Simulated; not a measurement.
## Rb_Al in AlN (F-43m), charge −1

Aim: the structure, spin and electronic states of Rb_Al in AlN (F-43m) with charge −1. The model is a cell of 54 host atoms with 1 Al taken out and 1 Rb put in.

Method: plane-wave PAW DFT, r2SCAN; relaxation and single points of a defect supercell at fixed charge in a uniform background.

## Step 1: The structure

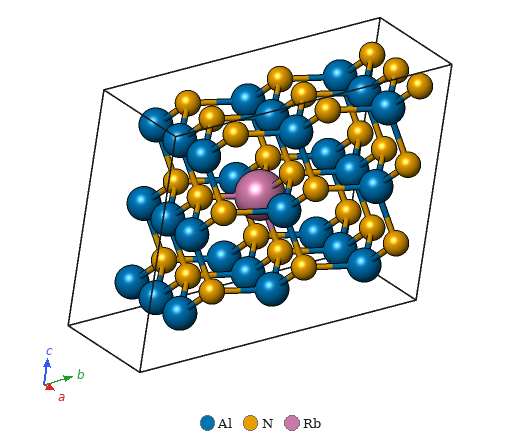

Start, viewed slightly off an axis; aluminium blue, nitrogen orange, rubidium pink.

The cell holds 54 atoms: 26 Al, 27 N and 1 Rb. Cell: a = 9.269 Å, b = 9.269 Å, c = 9.269 Å, α = 60.0°, β = 60.0°, γ = 60.0°. It derives from AlN (space group F-43m). Nearest the centre at fractional (0.333, 0.667, 0.667): Rb35 at 0.00 Å, N34 at 1.89 Å, N30 at 1.89 Å, N18 at 1.89 Å, N36 at 1.89 Å, Al23 at 3.09 Å, Al31 at 3.09 Å, Al5 at 3.09 Å. The cell carries charge −1.

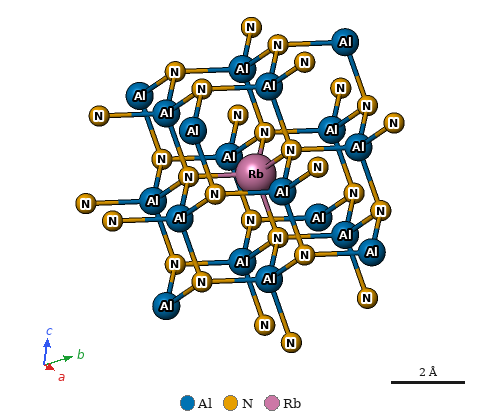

The atoms within 5 Å of the centre.

As a file:

```xyz
54
Lattice="0.0000 6.5542 6.5542 6.5542 0.0000 6.5542 6.5542 6.5542 0.0000" Properties=species:S:1:pos:R:3 pbc="T T T"
Al    0.0000    0.0000    0.0000
N     1.0924    1.0924    1.0924
Al    2.1847    2.1847    0.0000
N     3.2771    3.2771    1.0924
Al    4.3695    4.3695    0.0000
N     5.4618    5.4618    1.0924
Al    2.1847    0.0000    2.1847
N     3.2771    1.0924    3.2771
Al    4.3695    2.1847    2.1847
N     5.4618    3.2771    3.2771
Al    6.5542    4.3695    2.1847
N     7.6466    5.4618    3.2771
Al    4.3695    0.0000    4.3695
N     5.4618    1.0924    5.4618
Al    6.5542    2.1847    4.3695
N     7.6466    3.2771    5.4618
Al    8.7389    4.3695    4.3695
N     9.8313    5.4618    5.4618
Al    0.0000    2.1847    2.1847
N     1.0924    3.2771    3.2771
Al    2.1847    4.3695    2.1847
N     3.2771    5.4618    3.2771
Al    4.3695    6.5542    2.1847
N     5.4618    7.6466    3.2771
Al    2.1847    2.1847    4.3695
N     3.2771    3.2771    5.4618
Al    4.3695    4.3695    4.3695
N     5.4618    5.4618    5.4618
Al    6.5542    6.5542    4.3695
N     7.6466    7.6466    5.4618
Al    4.3695    2.1847    6.5542
N     5.4618    3.2771    7.6466
Al    6.5542    4.3695    6.5542
N     7.6466    5.4618    7.6466
Rb    8.7389    6.5542    6.5542
N     9.8313    7.6466    7.6466
Al    0.0000    4.3695    4.3695
N     1.0924    5.4618    5.4618
Al    2.1847    6.5542    4.3695
N     3.2771    7.6466    5.4618
Al    4.3695    8.7389    4.3695
N     5.4618    9.8313    5.4618
Al    2.1847    4.3695    6.5542
N     3.2771    5.4618    7.6466
Al    4.3695    6.5542    6.5542
N     5.4618    7.6466    7.6466
Al    6.5542    8.7389    6.5542
N     7.6466    9.8313    7.6466
Al    4.3695    4.3695    8.7389
N     5.4618    5.4618    9.8313
Al    6.5542    6.5542    8.7389
N     7.6466    7.6466    9.8313
Al    8.7389    8.7389    8.7389
N     9.8313    9.8313    9.8313
```

Screening for the image-charge correction: ε∞ = 4.64, ε0 = 8.51, computed on the host (DFPT, PBEsol, on the r2SCAN cell), and a cell off the functional's own equilibrium shifts the ionic part.

The cell's shortest repeat is 9.3 Å.

Spin is on, and the cell's moment is fixed at 1 μB.

## Step 2: Relaxation, r2SCAN

Each atom starts 0.05 Å or so off its site in a random direction: a symmetric start keeps its symmetry, and would miss off-centre moves and Jahn–Teller distortions. Forces are taken at one point at (¼, ¼, ¼). The cell holds 1 electron more than the neutral one, with a uniform background that keeps it neutral on the whole. The electron count is odd, so at least one spin is unpaired; this run locks the moment at 1 μB.

The input, qm1_M1.relax/input.yaml:

```yaml
crystal:
  lattice:
    - [0.0, 6.55418986, 6.55418986]
    - [6.55418986, 0.0, 6.55418986]
    - [6.55418986, 6.55418986, 0.0]
  atoms:
    - { symbol: Al, position: [0.0, 0.0, 0.0] }
    - { symbol: "N", position: [0.08333333, 0.08333333, 0.08333333] }
    - { symbol: Al, position: [0.0, 0.0, 0.33333333] }
    - { symbol: "N", position: [0.08333333, 0.08333333, 0.41666667] }
    - { symbol: Al, position: [0.0, 0.0, 0.66666667] }
    - { symbol: "N", position: [0.08333333, 0.08333333, 0.75] }
    - { symbol: Al, position: [0.0, 0.33333333, 0.0] }
    - { symbol: "N", position: [0.08333333, 0.41666667, 0.08333333] }
    - { symbol: Al, position: [0.0, 0.33333333, 0.33333333] }
    - { symbol: "N", position: [0.08333333, 0.41666667, 0.41666667] }
    - { symbol: Al, position: [0.0, 0.33333333, 0.66666667] }
    - { symbol: "N", position: [0.08333333, 0.41666667, 0.75] }
    - { symbol: Al, position: [0.0, 0.66666667, 0.0] }
    - { symbol: "N", position: [0.08333333, 0.75, 0.08333333] }
    - { symbol: Al, position: [0.0, 0.66666667, 0.33333333] }
    - { symbol: "N", position: [0.08333333, 0.75, 0.41666667] }
    - { symbol: Al, position: [0.0, 0.66666667, 0.66666667] }
    - { symbol: "N", position: [0.08333333, 0.75, 0.75] }
    - { symbol: Al, position: [0.33333333, 0.0, 0.0] }
    - { symbol: "N", position: [0.41666667, 0.08333333, 0.08333333] }
    - { symbol: Al, position: [0.33333333, 0.0, 0.33333333] }
    - { symbol: "N", position: [0.41666667, 0.08333333, 0.41666667] }
    - { symbol: Al, position: [0.33333333, 0.0, 0.66666667] }
    - { symbol: "N", position: [0.41666667, 0.08333333, 0.75] }
    - { symbol: Al, position: [0.33333333, 0.33333333, 0.0] }
    - { symbol: "N", position: [0.41666667, 0.41666667, 0.08333333] }
    - { symbol: Al, position: [0.33333333, 0.33333333, 0.33333333] }
    - { symbol: "N", position: [0.41666667, 0.41666667, 0.41666667] }
    - { symbol: Al, position: [0.33333333, 0.33333333, 0.66666667] }
    - { symbol: "N", position: [0.41666667, 0.41666667, 0.75] }
    - { symbol: Al, position: [0.33333333, 0.66666667, 0.0] }
    - { symbol: "N", position: [0.41666667, 0.75, 0.08333333] }
    - { symbol: Al, position: [0.33333333, 0.66666667, 0.33333333] }
    - { symbol: "N", position: [0.41666667, 0.75, 0.41666667] }
    - { symbol: Rb, position: [0.33333333, 0.66666667, 0.66666667] }
    - { symbol: "N", position: [0.41666667, 0.75, 0.75] }
    - { symbol: Al, position: [0.66666667, 0.0, 0.0] }
    - { symbol: "N", position: [0.75, 0.08333333, 0.08333333] }
    - { symbol: Al, position: [0.66666667, 0.0, 0.33333333] }
    - { symbol: "N", position: [0.75, 0.08333333, 0.41666667] }
    - { symbol: Al, position: [0.66666667, 0.0, 0.66666667] }
    - { symbol: "N", position: [0.75, 0.08333333, 0.75] }
    - { symbol: Al, position: [0.66666667, 0.33333333, 0.0] }
    - { symbol: "N", position: [0.75, 0.41666667, 0.08333333] }
    - { symbol: Al, position: [0.66666667, 0.33333333, 0.33333333] }
    - { symbol: "N", position: [0.75, 0.41666667, 0.41666667] }
    - { symbol: Al, position: [0.66666667, 0.33333333, 0.66666667] }
    - { symbol: "N", position: [0.75, 0.41666667, 0.75] }
    - { symbol: Al, position: [0.66666667, 0.66666667, 0.0] }
    - { symbol: "N", position: [0.75, 0.75, 0.08333333] }
    - { symbol: Al, position: [0.66666667, 0.66666667, 0.33333333] }
    - { symbol: "N", position: [0.75, 0.75, 0.41666667] }
    - { symbol: Al, position: [0.66666667, 0.66666667, 0.66666667] }
    - { symbol: "N", position: [0.75, 0.75, 0.75] }
  host:
    repeats: [3, 3, 3]
    atoms:
      - { symbol: Al, position: [0.0, 0.0, 0.0] }
      - { symbol: "N", position: [0.25, 0.25, 0.25] }
total_charge: -1
basis:
  ecutwfc: 500
  xc_grid: 2
hamiltonian:
  xc: r2scan
  pseudopotentials: { kind: paw, paw: { folder: soft_1 } }
kpoints:
  mp_grid: { grid: [1, 1, 1], shift: [0.25, 0.25, 0.25] }
magnetization:
  spin_polarized: true
  initial_magnetization: 1
  spin_locking: { lock_magnetization: hard }
scf:
  occupations: { method: fixed }
  max_iter: 80
output:
  forces: true
  charged_corrections:
    epsilon: 4.64
    static_epsilon: 8.51
    defect_position: [0.333333, 0.666667, 0.666667]
relax:
  f_tol: 0.02
  max_steps: 80
  random_displacement: { amplitude: 0.05, seed: 6611 }
checkpoint:
  write: "../qm1_M1.relax.run"
  compress: false
  write_wavefunctions: true
  write_every: 100000
```

Run with:

```
dft run input.yaml --threads 4 --pin off --max-ram 7536MiB --backend cpu --events-out ev --progress --plain --runs-dir out
```

Numbers of over 12 decimals in the logs are rounded to 6 here.

Log:

```text
[... repeated set-up lines and file paths are left out, and long positions are rounded to six places ...]
Warning: This run holds its total moment fixed (magnetization.spin_locking.lock_magnetization: hard) and mixes its density by anderson or broyden (scf.mixing.algorithm, typed or taken by auto). [...]
Engine: dft, aarch64-unknown-linux-gnu
Pseudopotentials: kind: paw
Pseudopotential: Al, paw, valence charge 3, recommended cutoff 500 eV (meta_gga), soft_1/Al.paw
Pseudopotential: N, paw, valence charge 5, recommended cutoff 500 eV (meta_gga), soft_1/N.paw
Pseudopotential: Rb, paw, valence charge 9, recommended cutoff 500 eV (meta_gga), soft_1/Rb.paw
Functional definition: r2SCAN
  parameter k0 = 0.174
  parameter k1 = 0.065
  parameter a1 = 4.9479
  exchange = r2scan_x(k0 = k0, k1 = k1, a1 = a1)
  correlation = r2scan_c
Crystal: 54 atoms, lattice volume = 563.102 Å³
Basis set: ecut = 500 eV, 14331 PW (Γ), exchange–correlation on 144×144×144 points (8 copies of the dense FFT grid, shifted against one another)
Bands: 166, of which v1, the nominal top of the filled ones, is band 112 counted from 1 (111 counted from 0)
Symmetry: 1 space group operations
k-points: 1
Non-local potential: Al, projectors of the file, l = 0: 2, l = 1: 2, l = 2: 1
Non-local potential: N, projectors of the file, l = 0: 2, l = 1: 2, l = 2: 1
Non-local potential: Rb, projectors of the file, l = 0: 3, l = 1: 2, l = 2: 2
PAW form: soft (Blöchl's): semilocal exchange-correlation on the pseudo side does not see the compensation charge
PAW frozen core: Al, regenerated for the run's functional (the file was generated under x = pbe(κ = 0.804, μ = 0.219515), c = pbe(β = 0.066725))
PAW frozen core: N, regenerated for the run's functional (the file was generated under x = pbe(κ = 0.804, μ = 0.219515), c = pbe(β = 0.066725))
PAW frozen core: Rb, regenerated for the run's functional (the file was generated under x = pbe(κ = 0.804, μ = 0.219515), c = pbe(β = 0.066725))
PAW one-centre angular grid: Al, 302 points (default); XC on 160 Gauss nodes
PAW one-centre angular grid: N, 302 points (default); XC on 160 Gauss nodes
PAW one-centre angular grid: Rb, 302 points (default); XC on 160 Gauss nodes
Initial density: superposition of atomic densities (chi_scale 0.1, normalization cell, long waves kept (reshape's long-wave potential 0.11 eV rms))
Starting moments: Σ|m| = 1 μB on 54 of 54 sites
Initial wavefunctions: pseudopotential atomic-orbital guess
Functional: x = r2scan, c = r2scan; τ floored in thin density (d = 2e-4 eV/Å³)
SCF iter   1: F=—  HF=-27801.765723 eV  |F-HF|=—  |Δ(HF+E_count)|=         —  Δρ=6.73e-2 (↑6.73e-2 ↓6.56e-2)  dr2=1.31e2  dr2_τ=3.72e0  dr2_m=2.45e-1  M=1.000 μB ∫|m|=1.011 μB  β_m=1.20  ethr=3.10e-3  ⟨swp⟩=5.0  Hψ=1148  notcnv=0  defer=100
preconditioner: auto → Resta (q_TF=auto, 2.338 Å⁻¹)  ε∞=3.3  [insulator: Δε(μ)=0.053 eV  Ē_g=15.179 eV  n_scr=112 (ndim 8)  ℏωp=23.3 eV  f_vac=0.000  ε∞_Penn≈3.3]
spin=Collinear: Resta preconditioning applied to the charge; magnetization (m = ρ↑ − ρ↓) channel mixes plain (no charge-response kernel on spin).
SCF iter   2: F=—  HF=-27777.221334 eV  |F-HF|=—  |Δ(HF+E_count)|=    2.45e1  Δρ=3.50e-2 (↑3.49e-2 ↓3.50e-2)  dr2=3.76e1  dr2_τ=2.70e-1  dr2_m=7.47e-3  M=1.000 μB ∫|m|=1.141 μB  β_m=1.20  ethr=3.10e-3  ⟨swp⟩=3.0  Hψ=586  notcnv=0  defer=103  κ⁻¹=1.0e0(r=1)
SCF iter   3: F=—  HF=-27772.616399 eV  |F-HF|=—  |Δ(HF+E_count)|=    4.60e0  Δρ=1.78e-2 (↑1.78e-2 ↓1.76e-2)  dr2=4.51e0  dr2_τ=4.92e-2  dr2_m=6.29e-3  M=1.000 μB ∫|m|=1.191 μB  β_m=1.20  ethr=3.10e-3  ⟨swp⟩=3.0  Hψ=585  notcnv=0  defer=101  κ⁻¹=6.6e-2(r=2)
SCF iter   4: F=—  HF=-27773.034903 eV  |F-HF|=—  |Δ(HF+E_count)|=   4.19e-1  Δρ=1.18e-2 (↑1.18e-2 ↓1.18e-2)  dr2=1.66e0  dr2_τ=2.28e-2  dr2_m=8.37e-4  M=1.000 μB ∫|m|=1.181 μB  β_m=1.20  ethr=2.02e-3  ⟨swp⟩=1.5  Hψ=351  notcnv=0  defer=104  κ⁻¹=7.1e-3(r=3)
SCF iter   5: F=—  HF=-27773.166206 eV  |F-HF|=—  |Δ(HF+E_count)|=   1.31e-1  Δρ=2.21e-3 (↑2.21e-3 ↓2.19e-3)  dr2=7.46e-2  dr2_τ=1.35e-3  dr2_m=1.72e-3  M=1.000 μB ∫|m|=1.168 μB  β_m=1.20  ethr=7.47e-4  ⟨swp⟩=2.0  Hψ=407  notcnv=0  defer=100  κ⁻¹=3.7e-4(r=4)
SCF iter   6: F=—  HF=-27773.175368 eV  |F-HF|=—  |Δ(HF+E_count)|=   9.16e-3  Δρ=1.01e-3 (↑9.74e-4 ↓1.01e-3)  dr2=1.63e-2  dr2_τ=2.63e-4  dr2_m=3.74e-4  M=1.000 μB ∫|m|=1.173 μB  β_m=1.20  ethr=3.34e-5  ⟨swp⟩=2.5  Hψ=572  notcnv=0  defer=105  κ⁻¹=1.9e-4(r=5)
SCF iter   7: F=—  HF=-27773.179031 eV  |F-HF|=—  |Δ(HF+E_count)|=   3.66e-3  Δρ=6.72e-4 (↑5.24e-4 ↓6.72e-4)  dr2=4.88e-3  dr2_τ=7.40e-5  dr2_m=1.77e-4  M=1.000 μB ∫|m|=1.173 μB  β_m=1.20  ethr=7.33e-6  ⟨swp⟩=2.5  Hψ=460  notcnv=0  defer=105  κ⁻¹=4.2e-5(r=6)
SCF iter   8: F=—  HF=-27773.179775 eV  |F-HF|=—  |Δ(HF+E_count)|=   7.43e-4  Δρ=5.41e-4 (↑3.63e-4 ↓5.41e-4)  dr2=2.76e-3  dr2_τ=2.70e-5  dr2_m=1.09e-4  M=1.000 μB ∫|m|=1.174 μB  β_m=1.20  ethr=2.19e-6  ⟨swp⟩=2.0  Hψ=459  notcnv=0  defer=105  κ⁻¹=8.5e-6(r=7)
SCF iter   9: F=—  HF=-27773.179949 eV  |F-HF|=—  |Δ(HF+E_count)|=   1.74e-4  Δρ=3.96e-4 (↑2.83e-4 ↓3.96e-4)  dr2=1.67e-3  dr2_τ=9.92e-6  dr2_m=3.13e-5  M=1.000 μB ∫|m|=1.174 μB  β_m=1.20  ethr=1.24e-6  ⟨swp⟩=2.0  Hψ=459  notcnv=0  defer=105  κ⁻¹=2.2e-6(r=8)
[...]
relax step   7: F+E_penalty+E_count = -27783.12131471 eV  Δ(F+E_penalty+E_count) = -4.424e-3 eV  max|allowed force component| = 3.208e-2 eV/Å  Δτ_max = 0.0271 Å  (10 SCF iters, accepted)
[...]
relax step   8: F+E_penalty+E_count = -27783.12202642 eV  Δ(F+E_penalty+E_count) = -7.117e-4 eV  max|allowed force component| = 1.947e-2 eV/Å  Δτ_max = 0.0210 Å  (8 SCF iters, accepted)
NSCF: frozen V_eff on 1 k-points
the band table was solved once a step of the walk had ended and its energy, with any forces and stress, was formed, with the checks that follow a solve (1878 applications of the Hamiltonian). They found nothing against the state; [...]
iter 1 solved again at ethr=2.70e-11 eV; its pass at ethr=3.10e-3 eV (dr2=6.02e-8 eV) is discarded
SCF iter   1: F=—  HF=-27783.122026 eV  |F-HF|=—  |Δ(HF+E_count)|=         —  Δρ=2.48e-6 (↑2.45e-6 ↓2.48e-6)  dr2=6.02e-8  dr2_τ=9.61e-10  dr2_m=3.85e-10  M=1.000 μB ∫|m|=1.155 μB  β_m=1.20  ethr=2.70e-11  ⟨swp⟩=1.0  Hψ=922  notcnv=0
SCF iter   2: F=-27783.122026 eV  HF=-27783.122026 eV  |F-HF|=2.59e-8  |Δ(HF+E_count)|=   1.98e-8  Δρ=1.82e-6 (↑1.82e-6 ↓1.82e-6)  dr2=3.31e-8  dr2_τ=4.96e-10  dr2_m=2.40e-11  M=1.000 μB ∫|m|=1.155 μB  ethr=2.70e-11  ⟨swp⟩=3.0  Hψ=730  notcnv=0
SCF 9 converged in 2 iterations: F = -27783.122026 eV  dr2 = 3.31e-8
NSCF: frozen V_eff on 1 k-points
the band table was solved once a step of the walk had ended and its energy, with any forces and stress, was formed, with the checks that follow a solve (1267 applications of the Hamiltonian). They found nothing against the state; [...]
SCF converged after 2 iterations
Stability not checked: this state was not tested for a lower state beside it, because the mixer in use, unlike msr1, does not test its closes by its own steps (another_mixer; see scf.mixing.algorithm and scf.lower_state_search)
Magnetization: 1.0000 μB (112.0000 up, 111.0000 down)
Absolute magnetization: 1.1571 μB (∫|ρ↑−ρ↓|, with the PAW one-centre terms)
Spin contamination: 0.0062 ħ² per cell (⟨S²⟩ above its minimum at these occupations)
Per-site moments (μB) at R_I (Å): [(2.5468790190685773e-5, 0.781051), (-0.000259131, 0.782663), (-8.179182228280543e-6, 0.780040), [... 51 left out ...]
Free energy (F): -27783.122026 eV
Harris-Foulkes:  -27783.122026 eV  (|F-HF|=2.59e-8)
Internal energy: -27783.122026 eV  (E = F + TS)
E sigma→0 (E₀):  -27783.122026 eV
Fermi energy:    8.647561 (↑ 8.568152, ↓ 8.647561) eV
--- Per-component energies (eV) ---
  E_band       = 334.740359
  E_kinetic    = 4467.186505
  E_local      = -6062.684033  (includes V_loc(G=0)·N_el)
  E_nonlocal   = 1365.261748
  E_hartree    = 2206.752619
  E_xc         = -2699.871398
  E_vxc        = -3315.732153  (∫ρ·V_xc dr)
  E_paw        = -18504.726438  (= ΣΔE_a)
  E_vpaw       = -709.118853  (= ΣTr[D̂ρ^β])
  E_aug_tail   = -0.000186  (compensation charges beyond the density's cutoff)
  E_vtau       = 176.322034  (kinetic-family band-sum trace: ∫τ·v_τ [+ j·A + Jᵃ·Aᵃ] dr)
  E_ewald      = -8552.532855
  E_core_change = -2.507988  (= ΣΔE_core)
  E_smearing   = -0.000000  (= −TS)
  E_closure    = -0.000000  (closes the sum)
  E_deformation_potential = -17.613179  (in the stress; not in F)
  Σ components = -27783.122026   (vs F -27783.122026, Δ=0.00e0)
--- Forces (eV/Å), atoms counted from 1 ---
  atom   1  Al     0.00017671     0.00114597     0.00153713
  atom   2  N     -0.00005816     0.00190500    -0.00019469
  [... 2 atoms left out ...]
  atom   5  Al     0.00002175    -0.00006330     0.01028678
  [... 7 atoms left out ...]
  atom  13  Al     0.00731806     0.00302824     0.00009430
  [... 4 atoms left out ...]
  atom  18  N     -0.00056119    -0.00612313    -0.00613407
  [... 4 atoms left out ...]
  atom  23  Al     0.00272839     0.01104496     0.00263579
  [... 6 atoms left out ...]
  atom  30  N     -0.00117427    -0.00258655    -0.00126613
  atom  31  Al     0.00348319     0.00398202     0.00947100
  [... 2 atoms left out ...]
  atom  34  N     -0.00709912    -0.00681083     0.00407299
  atom  35  Rb    -0.00215341     0.00049211    -0.00455841
  atom  36  N      0.00278396    -0.00119232     0.00307951
  [... 16 atoms left out ...]
  atom  53  Al     0.00766475     0.00346346     0.00055842
  [... 1 atom left out ...]
  max |Σ_I F_I| component: 3.78e-2 eV/Å
--- Charged-cell corrections in eV (Makov–Payne, q = -1.000 e, ε = 8.510) ---
  F (periodic)     = -27783.122026  (uncorrected; the corrections below are reported, never added to it)
  E_corr1          = +0.295917  (monopole, q²α_M/2εL)
  F Makov-Payne    = -27782.826110  (F + E_corr1; no measured alignment; for a localised charge, not one spread in a band: unchecked)
  no potential alignment in this run, which stands beside a crystal: run the host's input off dft write-host-input, and read the two finished runs by dft place-levels (neither reads a slab, a wire or a sheet, whose cell leaves a vacuum)
--- Band table (eV) ---
  k-point 0 ↑: bands = ["-17.7940", "-8.8320", "-8.2132", "-7.8264", [... 158 left out ...] "18.6453", "18.6602", "18.6617", "18.7932"]
  k-point 0 ↓: bands = ["-17.6924", "-8.7303", "-8.0030", "-7.6111", [... 158 left out ...] "18.6668", "18.6682", "18.6723", "18.8263"]
--- Relaxed structure (8 steps of the walk, 7 accepted, 0 SCFs on fresh bases) ---
  F+E_penalty+E_count = -27783.12202642 eV   max|allowed force component| = 1.947e-2 eV/Å
  atoms:
    - { symbol: Al, position: [0.000574, -0.001556, -0.000991] }
    - { symbol: N, position: [0.083916, 0.082289, 0.082778] }
    [... 2 atoms left out ...]
    - { symbol: Al, position: [-0.005196, -0.001403, 0.667628] }
    [... 7 atoms left out ...]
    - { symbol: Al, position: [-0.005073, 0.667004, -0.000889] }
    [... 4 atoms left out ...]
    - { symbol: N, position: [0.036157, 0.764177, 0.764709] }
    [... 4 atoms left out ...]
    - { symbol: Al, position: [0.332523, 0.012066, 0.665312] }
    [... 6 atoms left out ...]
    - { symbol: N, position: [0.431911, 0.368486, 0.764670] }
    - { symbol: Al, position: [0.332548, 0.664805, 0.012521] }
    [... 2 atoms left out ...]
    - { symbol: N, position: [0.431937, 0.764162, 0.368957] }
    - { symbol: Rb, position: [0.344643, 0.677028, 0.677415] }
    - { symbol: N, position: [0.444368, 0.776653, 0.777146] }
    [... 16 atoms left out ...]
    - { symbol: Al, position: [0.679751, 0.664811, 0.665334] }
    [... 1 atom left out ...]
```

Elapsed: 2.4 min, on 4 threads of Arm Neoverse V2, shared host; peak memory 1.8 GiB.

(Part 1 of 2 ends here.)

[Logs are printed without paths, hosts, clocks, repeated set-up lines and the standing remarks that a program may print on its own settings, such as how far it seeks lower states.]

[Hosts, paths, dates, database ids (printed as entryN), source tags and the programs' standing remarks are cut or masked in the printed files.]

[A defect's name tells the site on which it was built; relaxed atoms can leave that site.]

[For some hosts the program warned that the k-mesh of the response run may be too coarse for force constants and the static dielectric constant; such warnings are not shown here.]
